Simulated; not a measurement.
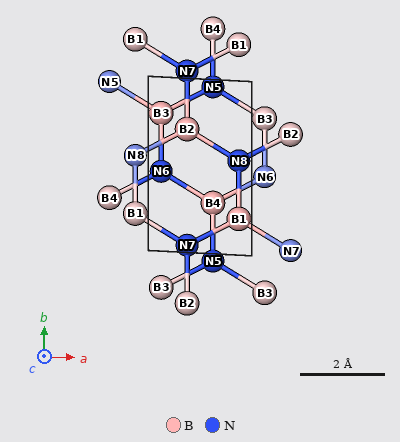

The structure as given in the input (ball-and-stick view of the cell of the calculation, along the c axis; neighbours outside the cell are drawn fainter; atoms are numbered from 1 in the order of the input). Near neighbours in the crystal (not all of them lie inside the picture): B has 3 N at 1.45 Å; N has 3 B at 1.45 Å.

**Run report: BN, single-point calculation**

BN (8 atoms in the cell), computed with DFT, PBEsol, plane waves, PAW, no spin polarisation.

The structure derives from an entry of the Crystallography Open Database. Figures and captions count atoms from 1; the log counts them from 0 in places.

## The input
```yaml
crystal:
  lattice:
    - [-2.5043488586, 0.0, 0.0]
    - [-1.0e-10, 4.337659463, 0.0]
    - [1.2521744293, -2.1688297315, -7.0190965611]
  atoms:
    - { symbol: B, position: [0.875, 0.2083333333, 0.75] }
    - { symbol: B, position: [0.375, 0.7083333333, 0.75] }
    - { symbol: B, position: [0.125, 0.7916666667, 0.25] }
    - { symbol: B, position: [0.625, 0.2916666667, 0.25] }
    - { symbol: "N", position: [0.625, 0.9583333333, 0.25] }
    - { symbol: "N", position: [0.125, 0.4583333333, 0.25] }
    - { symbol: "N", position: [0.375, 0.0416666667, 0.75] }
    - { symbol: "N", position: [0.875, 0.5416666667, 0.75] }
basis:
  ecutwfc: "550 eV"
kpoints:
  mp_grid: { grid: [10, 10, 10] }
hamiltonian:
  xc: pbesol
scf:
  occupations: { method: gaussian, width: 0.05 }
  algorithm: direct_min
output:
  forces: true
  eigenvalues: true
  stress: true
```

Run on 2 threads of Arm Neoverse V1, 24 GiB of memory available, shared host.

Launch command:
```bash
dft run input.yaml --threads 2 --pin off --max-ram 5120MiB --backend cpu --events-out ev --progress --plain --runs-dir out
```

## What the program printed
```
Engine: dft, aarch64-unknown-linux-gnu
Pseudopotentials: kind: paw
Pseudopotential: B, paw, valence charge 3, recommended cutoff 420 eV (normal), B.paw
Pseudopotential: N, paw, valence charge 5, recommended cutoff 420 eV (normal), N.paw
Functional definition: PBEsol
  exchange = pbesol_x
  correlation = pbesol_c
Crystal: 8 atoms, lattice volume = 76.249 Å³
Basis set: ecut = 550 eV, 2255 PW (Γ), exchange–correlation on 40×72×120 points (8 copies of the dense FFT grid, shifted against one another)
Bands: 24, of which v1, the nominal top of the filled ones, is band 16 counted from 1 (15 counted from 0)
Symmetry: 16 space group operations
Space group: P63/mmc (ITA 194), of the structure as read, at distance tolerance 4.2e-5 Å
k-points: 171 of 1000
Non-local potential: B, projectors of the file, l = 0: 2, l = 1: 2, l = 2: 1
Non-local potential: N, projectors of the file, l = 0: 2, l = 1: 2, l = 2: 1
PAW form: soft (Blöchl's): semilocal exchange-correlation on the pseudo side does not see the compensation charge
PAW frozen core: B, regenerated for the run's functional, and the local potential with it (the file was generated under x = pbe(κ = 0.804, μ = 0.2195149727645171), c = pbe(β = 0.06672455060314922))
PAW frozen core: N, regenerated for the run's functional, and the local potential with it (the file was generated under x = pbe(κ = 0.804, μ = 0.2195149727645171), c = pbe(β = 0.06672455060314922))
PAW one-centre angular grid: B, 110 points (default); XC on 64 Gauss nodes
PAW one-centre angular grid: N, 110 points (default); XC on 64 Gauss nodes
Initial density: superposition of atomic densities (neutral atoms: chi_scale 0, normalization atom), corrected by the library's trained network
Initial wavefunctions: pseudopotential atomic-orbital guess
Functional: x = pbesol(κ = 0.804, μ = 0.12345679012345678), c = pbesol(β = 0.046)
SCF iter   1: F=—  HF=-2135.153747 eV  |F-HF|=—  |Δ(HF+E_count)|=         —  Δρ=8.44e-3  dr2=4.76e-2  ethr=1.77e-3  ⟨swp⟩=10.2  Hψ=21562  notcnv=0
preconditioner: auto → none  [insulator: Δε(μ)=4.148 eV  Ē_g=15.547 eV  σ=0.050 eV  W_gap=1.00  n_scr=12 (ndim 8)  ℏωp=24.1 eV  f_vac=0.050  D(μ)=0.00/eV (n_scr^D=0)  ε∞_Penn≈3.4]
SCF iter   2: F=—  HF=-2135.146970 eV  |F-HF|=—  |Δ(HF+E_count)|=   6.78e-3  Δρ=5.47e-3  dr2=1.72e-2  ethr=1.49e-4  ⟨swp⟩=4.3  Hψ=12612  notcnv=0  defer=31
iter 3 solved again at ethr=1.67e-8 eV; its pass at ethr=5.36e-5 eV (dr2=5.35e-6 eV) is discarded
SCF iter   3: F=—  HF=-2135.141358 eV  |F-HF|=—  |Δ(HF+E_count)|=   5.61e-3  Δρ=1.48e-4  dr2=7.53e-6  ethr=1.67e-8  ⟨swp⟩=4.1  Hψ=19444  notcnv=0  defer=15
SCF iter   4: F=—  HF=-2135.141357 eV  |F-HF|=—  |Δ(HF+E_count)|=   1.09e-6  Δρ=9.68e-6  dr2=6.30e-8  ethr=1.67e-8  ⟨swp⟩=2.7  Hψ=7035  notcnv=0  defer=8
SCF iter   5: F=-2135.141357 eV  HF=-2135.141357 eV  |F-HF|=1.95e-9  |Δ(HF+E_count)|=   1.71e-8  Δρ=2.09e-6  dr2=2.75e-9  ethr=1.97e-10  ⟨swp⟩=3.0  Hψ=8603  notcnv=0  defer=4
the search or the solves at the SCF's close seem to have found levels that the self-consistency loop had missed (the run counts 6). By its estimate they hold under 1e-12 electrons; where the run keeps them, the occupations were computed again with them
SCF 1 converged in 5 iterations: F = -2135.141357 eV  dr2 = 2.75e-9
  Residual-converged pass: ⟨swp⟩=3.0  Hψ=8121  notcnv=0  max |occ|·‖R‖ = 6.6e-6 eV (tolerance 6.7e-6 eV)  dr2=3.15e-9  dr2_onsite=9.60e-11  max |Δocc| = 0.0e0
  greatest PAW one-centre occupation: 0.795 electrons in one spin orbital (limit 2), on the N atom at site 7 (counted from 0), in its partial waves of l = 0
SCF converged after 5 iterations
Stability not checked: this state was not tested for a lower state beside it, because a direct minimisation reached the state, and no test of it is asked (direct_minimisation; see scf.lower_state_search)
Free energy (F): -2135.141357 eV
Harris-Foulkes:  -2135.141357 eV  (|F-HF|=1.95e-9)
Internal energy: -2135.141357 eV  (E = F + TS)
E sigma→0 (E₀):  -2135.141357 eV
Fermi energy:    6.235744 eV
--- Per-component energies (eV) ---
  E_band       = -96.613342
  E_kinetic    = 730.355459
  E_local      = -1497.761247  (includes V_loc(G=0)·N_el)
  E_nonlocal   = 232.379632
  E_hartree    = 492.347141
  E_xc         = -364.580747
  E_vxc        = -454.274179  (∫ρ·V_xc dr)
  E_paw        = -795.819956  (= ΣΔE_a)
  E_vpaw       = -92.005514  (= ΣTr[D̂ρ^β])
  E_aug_tail   = 0.000040  (compensation charges beyond the density's cutoff)
  E_ewald      = -932.232918
  E_core_change = 0.171239  (= ΣΔE_core)
  E_smearing   = -0.000000  (= −TS)
  E_closure    = 0.000000  (closes the sum)
  Σ components = -2135.141357   (vs F -2135.141357, Δ=0.00e0)
--- Forces (eV/Å), atoms counted from 1 ---
  atom   1  B     -0.00000000     0.00001020    -0.00000000
  atom   2  B     -0.00000000     0.00001020    -0.00000000
  atom   3  B      0.00000000    -0.00001020     0.00000000
  atom   4  B      0.00000000    -0.00001020     0.00000000
  atom   5  N     -0.00000000     0.00000698    -0.00000000
  atom   6  N     -0.00000000     0.00000698    -0.00000000
  atom   7  N      0.00000000    -0.00000698     0.00000000
  atom   8  N      0.00000000    -0.00000698     0.00000000
  max |Σ_I F_I| component: 8.15e-17 eV/Å
--- Stress (GPa, compression-positive) ---
        0.022670       0.000000       0.000000
        0.000000       0.022119      -0.000000
        0.000000      -0.000000       0.035566
  P = ⅓ Tr σ = 0.0268 GPa (0.268 kbar)
--- Band table (eV; the first three rows and the last of 171) ---
  k-point 0: bands = ["-13.6139", "-13.4176", "-10.4039", "-10.4039", "-4.7983", "-4.7983", "-1.9659", "-0.3158", "-0.0213", "-0.0213", "2.7842", "2.7842", "2.8053", "2.8053", "3.1700", "3.1700", "8.7670", "8.7670", "8.8613", "13.6071", "13.9080", "13.9080", "15.6320", "15.6320"]
  k-point 1: bands = ["-13.6093", "-13.4226", "-10.4108", "-10.3970", "-4.8046", "-4.7915", "-1.9323", "-0.3664", "-0.0272", "-0.0153", "2.7848", "2.7848", "2.8048", "2.8048", "3.0512", "3.2875", "8.6113", "8.9498", "8.9621", "13.4310", "13.8244", "13.9644", "15.6339", "15.6339"]
  k-point 2: bands = ["-13.5959", "-13.4371", "-10.4170", "-10.3908", "-4.8097", "-4.7848", "-1.8337", "-0.5088", "-0.0326", "-0.0099", "2.7862", "2.7862", "2.8033", "2.8033", "2.9435", "3.3917", "8.4937", "9.1395", "9.2539", "12.9731", "13.7208", "13.9962", "15.6395", "15.6395"]
  k-point 170: bands = ["-10.4220", "-10.4170", "-10.3908", "-10.3859", "-4.8135", "-4.8097", "-4.7848", "-4.7792", "-0.0369", "-0.0326", "-0.0099", "-0.0056", "2.8579", "2.9435", "3.3917", "3.4727", "8.4163", "8.4937", "9.1395", "9.3086", "13.6166", "13.7208", "13.9963", "14.0107"]
```

## Summary

| quantity | value |
| --- | --- |
| outcome | converged |
| space group (tolerance 0.01 Å) | P6₃/mmc (194) |
| electrons treated | 32 |
| free energy | −2135.1414 eV |
| Fermi energy | 6.236 eV |
| gap on the k-point mesh | 4.25 eV |
| pressure | 0.03 GPa |
| largest force (length of the vector) | under 0.001 eV/Å |
| wall time | 32 s (CPU time 64 s) |
| peak memory | 1.1 GiB |

## Remarks

Settings chosen away from the usual ones: scf.algorithm set to direct_min; basis.ecutwfc set to 550 eV (from 420).
